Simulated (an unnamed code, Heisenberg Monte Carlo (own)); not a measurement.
**MnGa2S4: checking a spin model with pencil and paper**

The couplings of MnGa2S4 come from one DFT run. What ordering temperature do they give in mean field, and can the program's values be reproduced by hand?

Program: the unnamed code. Level of theory: PBEsol with U = 2.4 eV on Mn d; plane-wave spin-polarised DFT, collinear, default PAW files, exchange couplings from one run's states. Results are calculated unless marked as measured.

In doubt: couplings from runs with rigid moments are approximate, which bears on exchange couplings and what follows from them.

## Step 1: Set-up

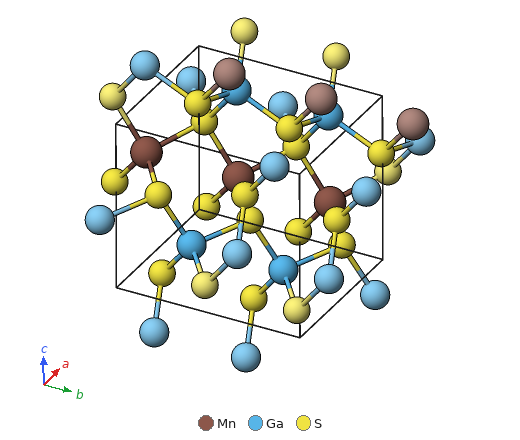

Start, viewed from a free direction; manganese brown, gallium blue, sulfur yellow. Some periodic images of atoms are drawn too.

## Step 2: The couplings

File input.yaml:

```yaml
crystal:
  lattice:
    - [6.237038, 0.0, 0.0]
    - [0.0, 7.419134, 0.0]
    - [-0.039291, 0.0, 6.778263]
  atoms:
    - { symbol: Mn, position: [0.367017, 0.0, 0.65251], spin: 4.2 }
    - { symbol: Mn, position: [0.367017, 0.5, 0.65251], spin: -4.2 }
    - { symbol: Ga, position: [0.901603, 0.25, 0.851202] }
    - { symbol: Ga, position: [0.901603, 0.75, 0.851202] }
    - { symbol: Ga, position: [0.354356, 0.25, 0.168727] }
    - { symbol: Ga, position: [0.354356, 0.75, 0.168727] }
    - { symbol: S, position: [0.983447, 0.0, 0.656303] }
    - { symbol: S, position: [0.983447, 0.5, 0.656303] }
    - { symbol: S, position: [0.507831, 0.0, 0.324593] }
    - { symbol: S, position: [0.507831, 0.5, 0.324593] }
    - { symbol: S, position: [0.512963, 0.25, 0.846913] }
    - { symbol: S, position: [0.512963, 0.75, 0.846913] }
    - { symbol: S, position: [0.997783, 0.25, 0.165751] }
    - { symbol: S, position: [0.997783, 0.75, 0.165751] }
magnetization:
  spin_polarized: true
kpoints:
  mp_grid: { grid: [6, 4, 6] }
  band_path:
    path:
      - [0.0, 0.0, 0.0]
      - [0.0, 0.5, 0.0]
      - [0.0, 0.5, 0.5]
      - [0.0, 0.0, 0.5]
      - [0.0, 0.0, 0.0]
      - [-0.5, 0.0, 0.5]
      - [-0.5, 0.5, 0.5]
    npoints: 11
hamiltonian:
  xc: pbesol
  hubbard:
    sites: [{ species: Mn, l: d, u_eff: 2.4, starting_ns: occupation_matrices }]
    projectors: ortho-atomic
scf:
  occupations: { method: fermi_dirac, width: 0.1 }
  lower_state_search: "off"
output:
  write_bands: true
  eigenstates:
    nscf_kmesh: { grid: [6, 5, 6] }
    top_band: c130
    exchange_couplings: { magnetic: [{ species: Mn }], moments: rigid }
checkpoint:
  read: ground.run
```

Launch:

```sh
$ dft run input.yaml --threads 4 --pin off --max-ram 8192MiB --backend cpu --events-out ev --progress --plain --runs-dir out
```

Numbers of over 12 decimals in the logs are rounded to 6 here.

The log of the run:

```text
[...]
k-point 0 ↑: bands = [... 61 lower, 4.4059, 4.6840, 4.8406, 5.7603, 6.7627, 7.3046, 7.8424, 7.8744, ... 15 higher]
  k-point 1 ↑: bands = [... 61 lower, 4.3981, 4.4979, 4.7796, 5.7461, 6.9801, 7.4506, 7.6910, 7.8732, ... 15 higher]
  k-point 2 ↑: bands = [... 61 lower, 4.4103, 4.5438, 4.6920, 5.7167, 7.3091, 7.3317, 7.6660, 7.9136, ... 15 higher]
  k-point 59 ↓: bands = [... 61 lower, 4.0776, 4.1905, 4.8580, 4.9683, 7.4429, 7.5490, 7.5789, 7.7597, ... 15 higher]
Occupation matrices written to <dir>
[key lines of the parts left out:]
SCF converged after 12 iterations
Magnetization: -0.0000 μB (65.0000 up, 65.0000 down)
Free energy (F): -29796.479193 eV
Fermi energy:    6.367951 eV
```

Run time: 8.7 min. Hardware: 4 threads of Arm Neoverse V2, shared host; peak memory 4.9 GiB.

This run about the antiferromagnetic state, at rigid moments, gave the couplings below. The convention is E = −Σ J_ij e_i·e_j over ordered pairs of unit vectors, so every pair counts twice and J > 0 favours parallel moments. The Mn atoms that carry the moments see the same couplings, so one of them stands for all; s is +1 for neighbours whose moment is parallel in this state and −1 for opposed ones.

| distance (Å) | neighbours z | s | J (meV) |
| --- | --- | --- | --- |
| 3.71 | 2 | -1 | -13.2 |
| 6.24 | 2 | +1 | -0.485 |
| 6.78 | 2 | +1 | -0.32 |
| 7.26 | 4 | -1 | -0.459 |
| 7.42 | 2 | +1 | -0.0735 |
| 7.73 | 4 | -1 | -0.494 |

Shells beyond 7.73 Å are left out: from this cut on the running sum stays, over the next shells, within 2.5 % of the sum out to 11.8 Å, so closeness to the program's value is partly built in; the exercise shows the formula.

## Step 3: The molecular field

Replace the neighbours of one spin by their thermal mean, ⟨e_j⟩ = s_j m ẑ. Since each pair enters the energy twice, the spin feels E = −h e_z with h = 2 J₀ m and J₀ = Σ z s J. A classical unit vector in this field has m = L(h/k_BT), and the Langevin function starts as L(x) ≈ x/3. A solution with m ≠ 0 first appears where 2 J₀/(3 k_BT) = 1.

| distance (Å) | z × s × J | term (meV) | running J₀ (meV) | 2 J₀/3k_B (K) |
| --- | --- | --- | --- | --- |
| 3.71 | 2 × (-1) × (-13.2) | 26.4 | 26.4 | 204 |
| 6.24 | 2 × (+1) × (-0.485) | -0.97 | 25.4 | 197 |
| 6.78 | 2 × (+1) × (-0.32) | -0.64 | 24.8 | 192 |
| 7.26 | 4 × (-1) × (-0.459) | 1.84 | 26.6 | 206 |
| 7.42 | 2 × (+1) × (-0.0735) | -0.147 | 26.5 | 205 |
| 7.73 | 4 × (-1) × (-0.494) | 1.98 | 28.5 | 220 |

With k_B = 0.08617 meV/K: T = 2 × 28.45 / (3 × 0.08617) = 220 K. The program, summing all shells, gives 220 K.

## Step 4: Energies of other orders

The energy of a collinear order is −Σ z s J a spin, with the signs s of that order. Summed by program over every pair out to 11.8 Å, against the free energies of self-consistent runs at a smearing of 0.1 eV (meV a magnetic atom, above «antiferro q=(0,1/2,0) +−»; q in fractions of the reciprocal vectors of the smallest cell):

| typed order | from the couplings | self-consistent | largest moment (μB) |
| --- | --- | --- | --- |
| antiferro q=(1/2,1/2,0) +− | 1.64 | 1.34 | 4.16 |
| antiferro q=(1/2,0,0) +− | 54.4 | 53.2 | 4.19 |
| ferro + | 60.7 | 58.7 | 4.19 |

## Step 5: Results

| Property | Result |
| --- | --- |
| J₀ from the table | 28.5 meV |
| mean-field temperature by hand | 220 K |
| mean-field temperature of the program | 220 K |

The table gives J₀ = 28.5 meV and a mean-field temperature of 220 K, 0.087 % from the program's value. Summed by distance, the neighbours at 3.71 Å support the order most, with 26.4 meV. The negative terms, 3 of 6, work against the order and lower J₀ by 1.76 meV together. The couplings miss the energies of the other orders by up to 23 %; leaving out the last 1 Å of pairs moves the sums by up to 0.0856 meV. Fluctuations lower the estimate: 65.7 K by Tyablikov and 73.9 K by Monte Carlo (own code), smoothed heat-capacity peak, against 220 K in mean field.

Caveats: In sibling runs with other settings (the functional; 2 of 2 at rigid moments) the mean-field temperature, where this order stays the lowest by its couplings, runs from 220 to 230 K. This exercise is set only for crystals whose listed pairs give the program's mean-field value within 4 %, so that agreement is no test of the method. Temperatures are for classical spins of fixed length. Couplings at rigid moments can miss size and sign. The cell is a computed entry of a database, at its computed volume; whether it is the phase that this substance takes at low temperature was not checked, so the results belong to this structure alone. The program's own search for lower states was off in the run that this rests on.

[Logs and program files are shortened in this print: banners, set-up blocks, solver, clock and traceback lines can be left out without a mark of their own.]

[Logs are printed without paths, hosts, clocks, repeated set-up lines and the standing remarks that a program may print on its own settings, such as how far it seeks lower states.]

[Hosts, paths, dates, database ids (printed as entryN), source tags and the programs' standing remarks are cut or masked in the printed files.]

[Where a cell is said to come from a database of computed structures, the database is the Materials Project.]
